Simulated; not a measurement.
# KGeH: from a guess to a relaxed structure, part 2 of 3

The task: take a trial cell of KGeH to zero force and stress.

DFT PBE, scalar-relativistic, plane waves, PAW. Earlier steps stand in the parts before.

**4. Another rough relaxation**

The end of the coarse run is the new start.

Input file input.yaml:

```yaml
crystal:
  lattice:
    - [3.5293726514, 0.8592102168, 0.0]
    - [-0.9694011187, 3.5007106393, 0.0]
    - [0.0, 0.0, 31.69882624]
  atoms:
    - { symbol: K, position: [0.5005964097, 0.4994035903, 0.247718107] }
    - { symbol: Ge, position: [1.0002189211, -0.0002189211, 0.3208409472] }
    - { symbol: H, position: [-0.0008153308, 1.0008153308, 0.2663614485] }
  periodic: [true, true, false]
basis:
  ecutwfc: 420
kpoints:
  mp_grid: { grid: [6, 6, 1] }
hamiltonian:
  xc: pbe
scf:
  occupations: { method: gaussian, width: 0.1 }
  lower_state_search: "off"
output:
  forces: true
  stress: true
  eigenvalues: true
relax:
  adjacent_minimum: "off"
  f_tol: 0.04
  max_steps: 70
  cell: { stress_2d_tol: 0.16 }
```

Started as:

```bash
> dft run input.yaml --threads 1 --pin off --max-ram 2048MiB --backend cpu --events-out ev --progress --plain --runs-dir out
```

Log, shortened:

```text
[...]
relax step  10: F+E_penalty+E_count = -5847.74105751 eV  Δ(F+E_penalty+E_count) = +1.069e-3 eV  max|allowed force component| = 1.472e-2 eV/Å  Δτ_max = 0.0000 Å  P = -0.045 N/m  Ω = 385.068 Å³  fix = [c, alpha, beta]  reactions: c -0.000 N/m; alpha +0.000, beta -0.000 N/m/rad  stress off [...]
SCF converged after 7 iterations
Free energy (F): -5847.741058 eV
[...]
E sigma→0 (E₀):  -5847.738080 eV
[...]
  cell:  # Å, volume = 385.0683 Å³
    - [3.3701057047702787, 0.889039799929193, -4.4648187086981054e-85]
    - [-0.8657481611097365, 3.376164147182187, -2.5400268255604453e-84]
    - [1.488802338674281e-84, -2.258759163010012e-83, 31.69882624]
  atoms:
    - { symbol: K, position: [0.5000111003052806, 0.4999888996947194, 0.24542098827174508] }
    - { symbol: Ge, position: [0.9999873156621674, 1.268433783271905e-5, 0.32222017396974506] }
    - { symbol: H, position: [1.584032551849024e-6, 0.9999984159674481, 0.2672793404585098] }
```

Run time: 2 min. Hardware: 1 thread of Arm Neoverse V1, shared host; peak memory 0.5 GiB.

**5. Relaxation on the finer mesh**

The end of the coarse run is the new start.

Input file input.yaml:

```yaml
crystal:
  lattice:
    - [3.3701057048, 0.8890397999, 0.0]
    - [-0.8657481611, 3.3761641472, 0.0]
    - [0.0, 0.0, 31.69882624]
  atoms:
    - { symbol: K, position: [0.5000111003, 0.4999888997, 0.2454209883] }
    - { symbol: Ge, position: [0.9999873157, 1.26843e-05, 0.322220174] }
    - { symbol: H, position: [1.584e-06, 0.999998416, 0.2672793405] }
  periodic: [true, true, false]
basis:
  ecutwfc: 420
kpoints:
  mp_grid: { grid: [14, 14, 1] }
hamiltonian:
  xc: pbe
scf:
  occupations: { method: gaussian, width: 0.1 }
output:
  forces: true
  stress: true
  eigenvalues: true
  write_density: true
  write_potential: true
  elf: true
  volumetric_format: npy
relax:
  adjacent_minimum: "off"
  f_tol: 0.01
  max_steps: 80
  cell: { stress_2d_tol: 0.02 }
```

Started as:

```bash
> dft run input.yaml --threads 1 --pin off --max-ram 2048MiB --backend cpu --events-out ev --progress --plain --runs-dir out
```

Log:

```text
Warning: RAYON_NUM_THREADS=1 ignored (pool sized by the plan → 1); use --threads N
[... 10 set-up lines as earlier in the session ...]
Crystal: 3 atoms, lattice volume = 385.068 Å³
Basis set: ecut = 420 eV, 7473 PW (Γ), exchange–correlation on 48×48×432 points (8 copies of the dense FFT grid, shifted against one another)
Bands: 16, of which v1, the nominal top of the filled ones, is band 12 counted from 1 (11 counted from 0)
[... 1 set-up line as earlier in the session ...]
Space group: Cm (ITA 8), of the structure as read, at distance tolerance 7.3e-5 Å
k-points: 57 of 196 (time reversal used)
[... 10 set-up lines as earlier in the session ...]
SCF iter   1: F=—  HF=-5847.762231 eV  |F-HF|=—  |Δ(HF+E_count)|=         —  Δρ=1.59e-3  dr2=4.72e-1  ethr=1.77e-3  ⟨swp⟩=11.6  Hψ=7633  notcnv=0
preconditioner: auto → LDOS  [metal: Δε(μ)=0.040 eV  Ē_g=6.849 eV  σ=0.100 eV  W_gap=0.22  n_scr=16 (ndim 8)  ℏωp=4.6 eV  f_vac=0.757  D(μ)=1.79/eV (n_scr^D=8)  β→1.0]
SCF iter   2: F=—  HF=-5847.740983 eV  |F-HF|=—  |Δ(HF+E_count)|=   2.12e-2  Δρ=1.29e-3  dr2=5.16e-2  ethr=1.77e-3  ⟨swp⟩=2.2  Hψ=1594  notcnv=0
SCF iter   3: F=—  HF=-5847.735238 eV  |F-HF|=—  |Δ(HF+E_count)|=   5.74e-3  Δρ=8.41e-4  dr2=4.10e-2  ethr=2.15e-4  ⟨swp⟩=2.7  Hψ=1488  notcnv=0
SCF iter   4: F=—  HF=-5847.732877 eV  |F-HF|=—  |Δ(HF+E_count)|=   2.36e-3  Δρ=1.90e-4  dr2=2.49e-4  ethr=1.71e-4  ⟨swp⟩=2.1  Hψ=1128  notcnv=0
SCF iter   5: F=—  HF=-5847.733233 eV  |F-HF|=—  |Δ(HF+E_count)|=   3.56e-4  Δρ=9.69e-5  dr2=1.58e-4  ethr=1.04e-6  ⟨swp⟩=2.9  Hψ=1640  notcnv=0
SCF iter   6: F=—  HF=-5847.733223 eV  |F-HF|=—  |Δ(HF+E_count)|=   1.01e-5  Δρ=3.78e-5  dr2=1.94e-5  ethr=6.56e-7  ⟨swp⟩=2.9  Hψ=1596  notcnv=0
SCF iter   7: F=—  HF=-5847.733273 eV  |F-HF|=—  |Δ(HF+E_count)|=   5.00e-5  Δρ=3.08e-5  dr2=9.21e-6  ethr=8.09e-8  ⟨swp⟩=2.6  Hψ=1638  notcnv=0
SCF iter   8: F=—  HF=-5847.733273 eV  |F-HF|=—  |Δ(HF+E_count)|=   9.51e-8  Δρ=7.59e-6  dr2=1.19e-6  ethr=3.84e-8  ⟨swp⟩=2.2  Hψ=1602  notcnv=0
SCF iter   9: F=—  HF=-5847.733273 eV  |F-HF|=—  |Δ(HF+E_count)|=   4.60e-7  Δρ=3.41e-6  dr2=1.34e-7  ethr=4.95e-9  ⟨swp⟩=2.1  Hψ=1615  notcnv=0
SCF iter  10: F=-5847.733274 eV  HF=-5847.733274 eV  |F-HF|=1.54e-8  |Δ(HF+E_count)|=   8.82e-8  Δρ=1.80e-6  dr2=2.88e-8  ethr=4.17e-10  ⟨swp⟩=15.9  Hψ=8334  notcnv=0
SCF 1 converged in 10 iterations: F = -5847.733274 eV  dr2 = 2.88e-8
relax step   1: F+E_penalty+E_count = -5847.73327351 eV  Δ(F+E_penalty+E_count) = +0.000e0 eV  max|allowed force component| = 6.324e-2 eV/Å  Δτ_max = 0.0000 Å  P = -0.059 N/m  Ω = 385.068 Å³  fix = [c, alpha, beta]  reactions: c +0.000 N/m; alpha +0.000, beta +0.000 N/m/rad  (10 SCF iters, dr2 threshold 1.00e-7 eV, accepted)
Crystal: 3 atoms, lattice volume = 383.870 Å³
Basis set: ecut = 420 eV, 7433 PW (Γ), exchange–correlation on 48×48×432 points (8 copies of the dense FFT grid, shifted against one another)
Initial density: handed on by an earlier stage of this run
Initial wavefunctions: those handed on with the density
iter 1 solved again at ethr=1.44e-5 eV; its pass at ethr=3.10e-3 eV (dr2=3.45e-3 eV) is discarded
SCF iter   1: F=—  HF=-5847.734533 eV  |F-HF|=—  |Δ(HF+E_count)|=         —  Δρ=7.38e-4  dr2=3.65e-3  ethr=1.44e-5  ⟨swp⟩=3.0  Hψ=6828  notcnv=0
preconditioner: auto → LDOS  [metal: Δε(μ)=0.060 eV  Ē_g=6.667 eV  σ=0.100 eV  W_gap=0.32  n_scr=16 (ndim 8)  ℏωp=4.6 eV  f_vac=0.758  D(μ)=1.38/eV (n_scr^D=8)  β→1.0]
SCF iter   2: F=—  HF=-5847.734072 eV  |F-HF|=—  |Δ(HF+E_count)|=   4.60e-4  Δρ=3.22e-4  dr2=2.09e-3  ethr=1.44e-5  ⟨swp⟩=2.1  Hψ=1314  notcnv=0
SCF iter   3: F=—  HF=-5847.733900 eV  |F-HF|=—  |Δ(HF+E_count)|=   1.72e-4  Δρ=1.03e-4  dr2=2.03e-4  ethr=8.70e-6  ⟨swp⟩=2.6  Hψ=1342  notcnv=0
SCF iter   4: F=—  HF=-5847.733947 eV  |F-HF|=—  |Δ(HF+E_count)|=   4.68e-5  Δρ=3.72e-5  dr2=5.64e-5  ethr=8.45e-7  ⟨swp⟩=2.7  Hψ=1307  notcnv=0
SCF iter   5: F=—  HF=-5847.733944 eV  |F-HF|=—  |Δ(HF+E_count)|=   2.71e-6  Δρ=1.09e-5  dr2=4.26e-6  ethr=2.35e-7  ⟨swp⟩=1.7  Hψ=1046  notcnv=0
SCF iter   6: F=-5847.733944 eV  HF=-5847.733944 eV  |F-HF|=2.30e-9  |Δ(HF+E_count)|=   7.42e-8  Δρ=3.35e-6  dr2=2.27e-7  ethr=1.04e-9  ⟨swp⟩=14.4  Hψ=9260  notcnv=0
SCF 2 converged in 6 iterations: F = -5847.733944 eV  dr2 = 2.27e-7
relax step   2: F+E_penalty+E_count = -5847.73394406 eV  Δ(F+E_penalty+E_count) = -6.706e-4 eV  max|allowed force component| = 5.499e-2 eV/Å  Δτ_max = 0.0435 Å  P = -0.231 N/m  Ω = 383.870 Å³  energy of the carried Pulay correction = +4.994e-5 eV  fix = [c, alpha, beta]  reactions: c -0.000 N/m; alpha -0.000, beta +0.000 N/m/rad  (6 SCF iters, dr2 threshold 2.50e-7 eV, accepted)
Crystal: 3 atoms, lattice volume = 382.684 Å³
Basis set: ecut = 420 eV, 7417 PW (Γ), exchange–correlation on 48×48×432 points (8 copies of the dense FFT grid, shifted against one another)
iter 1 solved again at ethr=2.74e-5 eV; its pass at ethr=3.10e-3 eV (dr2=6.58e-3 eV) is discarded
SCF iter   1: F=—  HF=-5847.731831 eV  |F-HF|=—  |Δ(HF+E_count)|=         —  Δρ=6.31e-4  dr2=6.39e-3  ethr=2.74e-5  ⟨swp⟩=1.7  Hψ=6238  notcnv=0
preconditioner: auto → LDOS  [metal: Δε(μ)=0.056 eV  Ē_g=6.758 eV  σ=0.100 eV  W_gap=0.30  n_scr=16 (ndim 8)  ℏωp=4.6 eV  f_vac=0.759  D(μ)=1.62/eV (n_scr^D=8)  β→1.0]
SCF iter   2: F=—  HF=-5847.731278 eV  |F-HF|=—  |Δ(HF+E_count)|=   5.53e-4  Δρ=1.14e-4  dr2=1.03e-4  ethr=2.66e-5  ⟨swp⟩=1.8  Hψ=990  notcnv=0
SCF iter   3: F=—  HF=-5847.731354 eV  |F-HF|=—  |Δ(HF+E_count)|=   7.55e-5  Δρ=8.07e-5  dr2=1.71e-4  ethr=4.30e-7  ⟨swp⟩=3.0  Hψ=1731  notcnv=0
SCF iter   4: F=—  HF=-5847.731338 eV  |F-HF|=—  |Δ(HF+E_count)|=   1.58e-5  Δρ=1.45e-5  dr2=3.86e-6  ethr=4.30e-7  ⟨swp⟩=3.0  Hψ=1547  notcnv=0
SCF iter   5: F=—  HF=-5847.731338 eV  |F-HF|=—  |Δ(HF+E_count)|=   3.81e-8  Δρ=7.12e-6  dr2=2.32e-7  ethr=1.61e-8  ⟨swp⟩=2.1  Hψ=1589  notcnv=0
SCF iter   6: F=-5847.731338 eV  HF=-5847.731338 eV  |F-HF|=8.19e-9  |Δ(HF+E_count)|=   1.92e-8  Δρ=2.73e-6  dr2=7.51e-8  ethr=7.87e-10  ⟨swp⟩=16.2  Hψ=8664  notcnv=0
SCF 3 converged in 6 iterations: F = -5847.731338 eV  dr2 = 7.51e-8
relax step   3: F+E_penalty+E_count = -5847.73133806 eV  Δ(F+E_penalty+E_count) = +2.606e-3 eV  max|allowed force component| = 2.315e-1 eV/Å  Δτ_max = 0.0249 Å  P = -0.141 N/m  Ω = 382.684 Å³  energy of the carried Pulay correction = +9.949e-5 eV  fix = [c, alpha, beta]  (6 SCF iters, dr2 threshold 1.89e-7 eV, rejected (line search))
[... 17 lines left out ...]
relax step   4: F+E_penalty+E_count = -5847.73488799 eV  Δ(F+E_penalty+E_count) = -9.439e-4 eV  max|allowed force component| = 1.136e-2 eV/Å  Δτ_max = 0.0100 Å  P = -0.146 N/m  Ω = 382.586 Å³  energy of the carried Pulay correction = +1.036e-4 eV  fix = [c, alpha, beta]  reactions: c -0.000 N/m; alpha -0.000, beta +0.000 N/m/rad  (13 SCF iters, accepted)
[... 11 lines left out ...]
relax step   5: F+E_penalty+E_count = -5847.73548651 eV  Δ(F+E_penalty+E_count) = -5.985e-4 eV  max|allowed force component| = 3.091e-2 eV/Å  Δτ_max = 0.0032 Å  P = -0.095 N/m  Ω = 380.397 Å³  energy of the carried Pulay correction = +1.955e-4 eV  fix = [c, alpha, beta]  reactions: c -0.000 N/m; alpha -0.000, beta +0.000 N/m/rad  (6 SCF iters, dr2 threshold 5.88e-8 eV, accepted)
[... 12 lines left out ...]
relax step   6: F+E_penalty+E_count = -5847.73644845 eV  Δ(F+E_penalty+E_count) = -9.619e-4 eV  max|allowed force component| = 2.502e-3 eV/Å  Δτ_max = 0.0186 Å  P = -0.033 N/m  Ω = 375.668 Å³  energy of the carried Pulay correction = +3.959e-4 eV  fix = [c, alpha, beta]  reactions: c -0.000 N/m; alpha -0.000, beta +0.000 N/m/rad  (7 SCF iters, dr2 threshold 5.97e-8 eV, accepted)
[... 12 lines left out ...]
relax step   7: F+E_penalty+E_count = -5847.73667169 eV  Δ(F+E_penalty+E_count) = -2.232e-4 eV  max|allowed force component| = 1.106e-3 eV/Å  Δτ_max = 0.0124 Å  P = +0.001 N/m  Ω = 372.861 Å³  energy of the carried Pulay correction = +5.160e-4 eV  fix = [c, alpha, beta]  reactions: c +0.000 N/m; alpha +0.000, beta -0.000 N/m/rad  (7 SCF iters, dr2 threshold 2.36e-9 eV, accepted)
Initial wavefunctions: pseudopotential atomic-orbital guess (no wavefunctions were taken with the density)
iter 1 solved again at ethr=6.58e-6 eV; its pass at ethr=3.10e-3 eV (dr2=1.58e-3 eV) is discarded
SCF iter   1: F=—  HF=-5847.736090 eV  |F-HF|=—  |Δ(HF+E_count)|=         —  Δρ=1.92e-5  dr2=1.98e-7  ethr=6.58e-6  ⟨swp⟩=3.2  Hψ=9961  notcnv=0
eigensolver tolerance schedule: the retry pair's looser diagonalisation over-reported the residual by 7997.38 of it (diagonalisation noise at an unbounded share of the residual, at the tolerance the schedule requests for it); recorded, not acted on — ethr = c·dr2/N_el stays at c = 1.0e-1
preconditioner: auto → LDOS  [metal: Δε(μ)=0.064 eV  Ē_g=6.753 eV  σ=0.100 eV  W_gap=0.34  n_scr=16 (ndim 8)  ℏωp=4.7 eV  f_vac=0.756  D(μ)=1.26/eV (n_scr^D=6)  β→1.0]
SCF iter   2: F=—  HF=-5847.736187 eV  |F-HF|=—  |Δ(HF+E_count)|=   9.77e-5  Δρ=7.70e-6  dr2=3.32e-7  ethr=8.23e-10  ⟨swp⟩=4.6  Hψ=2679  notcnv=0
SCF iter   3: F=—  HF=-5847.736187 eV  |F-HF|=—  |Δ(HF+E_count)|=   1.16e-7  Δρ=2.30e-6  dr2=1.72e-8  ethr=8.23e-10  ⟨swp⟩=2.0  Hψ=1543  notcnv=0
SCF iter   4: F=—  HF=-5847.736187 eV  |F-HF|=—  |Δ(HF+E_count)|=   1.06e-8  Δρ=4.36e-7  dr2=3.56e-10  ethr=7.18e-11  ⟨swp⟩=2.9  Hψ=1656  notcnv=0
SCF iter   5: F=—  HF=-5847.736187 eV  |F-HF|=—  |Δ(HF+E_count)|=   1.72e-9  Δρ=1.62e-7  dr2=1.30e-10  ethr=1.48e-12  ⟨swp⟩=3.0  Hψ=1882  notcnv=0
SCF iter   6: F=—  HF=-5847.736187 eV  |F-HF|=—  |Δ(HF+E_count)|=  2.18e-10  Δρ=3.65e-8  dr2=2.19e-11  ethr=1.00e-12  ⟨swp⟩=2.0  Hψ=1218  notcnv=0
SCF iter   7: F=—  HF=-5847.736187 eV  |F-HF|=—  |Δ(HF+E_count)|=  1.04e-10  Δρ=1.89e-8  dr2=5.97e-12  ethr=1.00e-12  ⟨swp⟩=1.2  Hψ=929  notcnv=0
SCF iter   8: F=-5847.736187 eV  HF=-5847.736187 eV  |F-HF|=1.46e-11  |Δ(HF+E_count)|=  4.55e-12  Δρ=9.57e-9  dr2=2.18e-12  ethr=1.00e-12  ⟨swp⟩=11.1  Hψ=5672  notcnv=0
SCF 8 converged in 8 iterations: F = -5847.736187 eV  dr2 = 2.18e-12
relax step   8: F+E_penalty+E_count = -5847.73618722 eV  Δ(F+E_penalty+E_count) = +4.845e-4 eV  max|allowed force component| = 1.088e-3 eV/Å  Δτ_max = 0.0000 Å  P = -0.002 N/m  Ω = 372.861 Å³  fix = [c, alpha, beta]  reactions: c +0.000 N/m; alpha -0.000, beta +0.000 N/m/rad  stress off target by 9.86e-3 N/m on what of the cell is left free  SCF on the basis re-selected at this cell (its energy is not comparable with the rows above)  (8 SCF iters)
basis re-selected at this cell: Δ(F+E_penalty+E_count) = +4.845e-4 eV, ΔP = -0.003 N/m vs the last step (what re-selecting the basis moved, of the pressure what is left beyond the Pulay correction that the steps carried, after the strain that the cell walked since its last selection, with what the two solves' SCF thresholds leave and, on support functions, any second-order correction that the steps lacked; it is no measure of the basis error at this ecutwfc). This SCF's stress stands 9.86e-3 N/m from its target on what of the cell is left free (relax.cell.stress_2d_tol is 2.00e-2 N/m) and its largest allowed force component is 1.09e-3 eV/Å (relax.f_tol is 1.00e-2 eV/Å): within both
SCF converged after 8 iterations
Free energy (F): -5847.736187 eV
Harris-Foulkes:  -5847.736187 eV  (|F-HF|=1.46e-11)
Internal energy: -5847.729864 eV  (E = F + TS)
E sigma→0 (E₀):  -5847.733026 eV
Entropy (-TS):   -0.006323 eV (-2.108 meV/atom)
Fermi energy:    -3.588622 eV
--- Per-component energies (eV) ---
  E_band       = -511.244332
  E_kinetic    = 376.308724
  E_local      = -31646.367850  (includes V_loc(G=0)·N_el)
  E_nonlocal   = 428.851325
  E_hartree    = 15451.885362
  E_xc         = -218.141165
  E_vxc        = -238.784534  (∫ρ·V_xc dr)
  E_paw        = -2798.168389  (= ΣΔE_a)
  E_vpaw       = -335.021873  (= ΣTr[D̂ρ^β])
  E_aug_tail   = -0.000883  (compensation charges beyond the density's cutoff)
  E_ewald      = 12557.903014
  E_smearing   = -0.006323  (= −TS)
  E_closure    = 0.000000  (closes the sum)
  Σ components = -5847.736187   (vs F -5847.736187, Δ=0.00e0)
--- Forces (eV/Å), atoms counted from 1 ---
  atom   1  K     -0.00005500     0.00003230     0.00108790
  atom   2  Ge     0.00002925    -0.00001717    -0.00078881
  atom   3  H      0.00002576    -0.00001512    -0.00029963
  max |Σ_I F_I| component: 5.44e-7 eV/Å
--- 2D stress c σ (N/m, compression-positive) ---
       -0.005777       0.006951      -0.000000
        0.006951       0.001980       0.000000
       -0.000000       0.000000      -0.000000
  P = ½ c Tr σ = -0.0019 N/m
--- Band table (eV; the first three rows and the last of 57) ---
  k-point 0: bands = ["-35.4049", "-28.0565", "-28.0195", "-28.0195", "-28.0108", "-27.9884", "-18.9380", "-18.6385", "-18.6383", "-12.8744", "-8.0286", "-3.8997", "-2.2219 (-2.2219°)", "-0.8899 (-0.9110°)", "-0.2330", "-0.2301"]
  k-point 1: bands = ["-35.4016", "-28.0562", "-28.0198", "-28.0194", "-28.0100", "-27.9887", "-18.9326", "-18.6751", "-18.6353", "-12.8303", "-7.9751", "-3.8550", "-2.1596 (-2.1596°)", "-0.9721 (-0.9763°)", "-0.7279", "-0.1945"]
  k-point 2: bands = ["-35.3924", "-28.0554", "-28.0208", "-28.0193", "-28.0075", "-27.9895", "-18.9185", "-18.7751", "-18.6266", "-12.7033", "-7.8226", "-3.7316", "-2.0600 (-2.0600°)", "-1.8600 (-1.8601°)", "-0.6151", "-0.0881"]
  k-point 56: bands = ["-35.2755", "-28.0445", "-28.0260", "-28.0260", "-28.0023", "-27.9753", "-19.1602", "-19.1595", "-18.7362", "-11.0123", "-6.3813", "-4.5351", "-4.5303", "-0.7376", "0.3589", "0.5284"]
  ° read free of the cell's end (the report's vacuum.weakly_bound_levels)
--- Relaxed structure (7 steps of the walk, 6 accepted, 1 SCFs on fresh bases) ---
  F+E_penalty+E_count = -5847.73618722 eV   max|allowed force component| = 1.088e-3 eV/Å   (the final SCF, on the basis selected at the relaxed cell)
  cell:  # Å, volume = 372.8613 Å³
    - [3.3195004154637586, 0.8622886710099886, -4.9545411162436236e-101]
    - [-0.8644509956491252, 3.3189379681665447, 3.6356969887474164e-101]
    - [-5.208359380378918e-100, 2.0779810604458162e-100, 31.69882624]
  atoms:
    - { symbol: K, position: [0.5000052249812016, 0.4999947750187988, 0.24329039140297332] }
    - { symbol: Ge, position: [0.9999956551662871, 4.344833712838225e-6, 0.32308788927926557] }
    - { symbol: H, position: [-8.801474886133143e-7, 1.0000008801474887, 0.2685422221177611] }
```

Wall time 5.6 min (1 thread of Arm Neoverse V1, shared host); peak memory 0.76 GiB.

Relaxation path:

| step | energy from step 1 (eV/cell) | largest force component (eV/Å) | area (Å²) |
| --- | --- | --- | --- |
| 1 | 0.0000 | 0.0632 | 12.148 |
| 2 | -0.0007 | 0.0550 | 12.110 |
| 3 | 0.0019 | 0.2315 | 12.073 |
| 4 | -0.0016 | 0.0114 | 12.069 |
| 5 | -0.0022 | 0.0309 | 12.000 |
| 6 | -0.0032 | 0.0025 | 11.851 |
| 7 | -0.0034 | 0.0011 | 11.763 |
| 8 | -0.0029 | 0.0011 | 11.763 |

Step 1 is the start. The plane-wave basis is chosen anew at step 8, where the geometry repeats and the energy can jump. Not accepted: step 3.

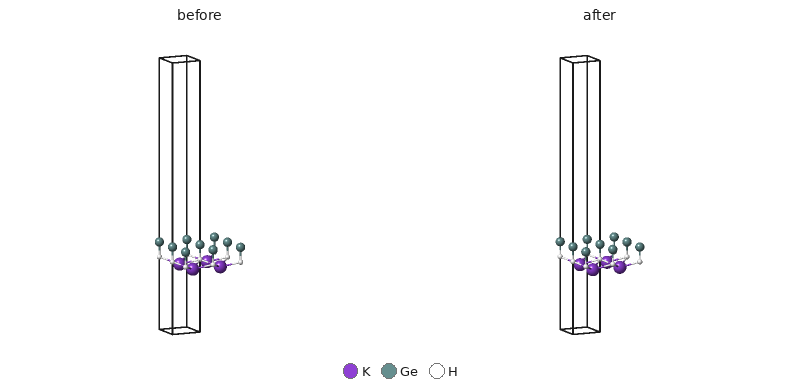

The sheet before (left) and after (right) the relaxation, at one scale.

|  | before | after |
| --- | --- | --- |
| a (Å) | 3.485 | 3.430 |
| b (Å) | 3.485 | 3.430 |
| γ (°) | 89.6 | 90.0 |
| area (Å²/atom) | 4.05 | 3.92 |
| thickness between outermost nuclei (Å) | 2.43 | 2.53 |
| shortest distance (Å) | 1.742 | 1.729 |
| layer group | cmm2 (No. 26) | p4mm (No. 55) |

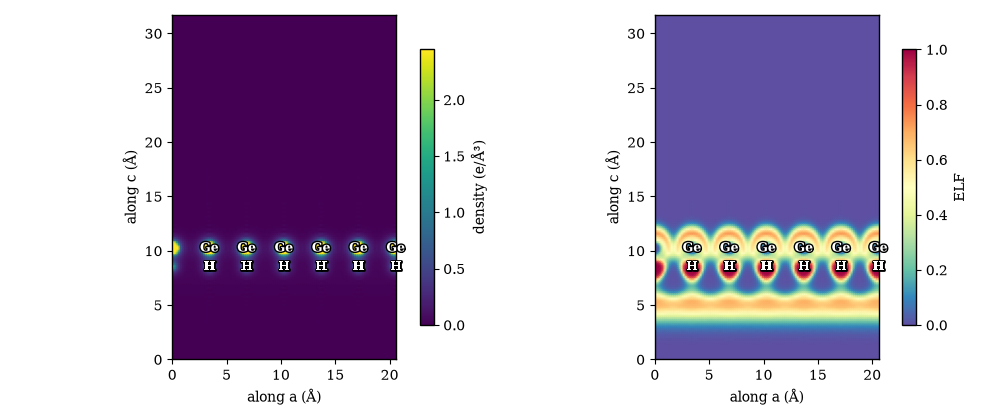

Density (left) and ELF (right) in a lattice plane of the grid's cell (edges 3.43 and 31.70 Å, at 0.000 of the third edge), which holds Ge and H. Only atoms in the plane are labelled; the density scale stops at 2.45 e/Å³. Both are smooth fields of the valence electrons: close to the nuclei they are not physical.

Outside the cores ELF peaks at 1.00 at H; 0.74 beside Ge, off the lines to its neighbours, 1.3 Å from Ge.

**6. Changing settings: xc_grid 3, mixing.algorithm msr1, mixing.beta 0.7, mixing.ndim 4**

Input file input.yaml:

```yaml
crystal:
  lattice:
    - [3.3195004155, 0.862288671, 0.0]
    - [-0.8644509956, 3.3189379682, 0.0]
    - [0.0, 0.0, 31.69882624]
  atoms:
    - { symbol: K, position: [0.500005225, 0.499994775, 0.2432903914] }
    - { symbol: Ge, position: [0.9999956552, 4.3448e-06, 0.3230878893] }
    - { symbol: H, position: [-8.801e-07, 1.0000008801, 0.2685422221] }
  periodic: [true, true, false]
basis:
  ecutwfc: 420
  xc_grid: 3
kpoints:
  mp_grid: { grid: [14, 14, 1] }
hamiltonian:
  xc: pbe
scf:
  occupations: { method: gaussian, width: 0.1 }
  mixing: { algorithm: msr1, beta: 0.7, ndim: 4 }
output:
  forces: true
  eigenvalues: true
  stress: true
```

Started as:

```bash
> dft run input.yaml --threads 1 --pin off --max-ram 2048MiB --backend cpu --events-out ev --progress --plain --runs-dir out
```

Log, shortened:

```text
Warning: the atoms were moved onto the symmetric positions of the space group found under crystal.symmetry.tolerance 1.0e-5 (fractional; no operation is sought that the atoms, as they stand in a round, miss by more than twice it, and no atom is moved by as much as it), and the run uses [...]
Warning: RAYON_NUM_THREADS=1 ignored (pool sized by the plan → 1); use --threads N
[...]
[... 3 set-up lines as earlier in the session ...]
[...]
  atom   2  Ge     0.00000000     0.00000000    -0.00077129
  atom   3  H      0.00000000     0.00000000    -0.00034162
[...]
--- 2D stress c σ (N/m, compression-positive) ---
       -0.005816       0.006952       0.000000
        0.006952       0.001941       0.000000
        0.000000       0.000000       0.000000
  P = ½ c Tr σ = -0.0019 N/m
--- Band table (eV; the first three rows and the last of 57) ---
  k-point 0: bands = ["-35.4051", "-28.0565", "-28.0195", "-28.0195", "-28.0109", "-27.9884", "-18.9382", "-18.6387", "-18.6385", "-12.8745", "-8.0287", "-3.8999", "-2.2221 (-2.2221°)", "-0.8898 (-0.9110°)", "-0.2332", "-0.2302"]
[...]
  ° read free of the cell's end (the report's vacuum.weakly_bound_levels)
```

Run time: 37 s. Hardware: 1 thread of Arm Neoverse V1, shared host; peak memory 0.7 GiB.

| run | ending | energy change | gap (eV) | force (eV/Å) | cycles | time |
| --- | --- | --- | --- | --- | --- | --- |
| step 5 | converged | 0 | 0.00 | 0.00 | - | 5.6 min |
| variant | converged | 0.0 meV/atom | 0.00 | 0.00 | 11 | 37 s |

Changing the numerical grids and mixing leaves the energy as it was (0.0 meV/atom).

(Part 2 of 3 ends here.)
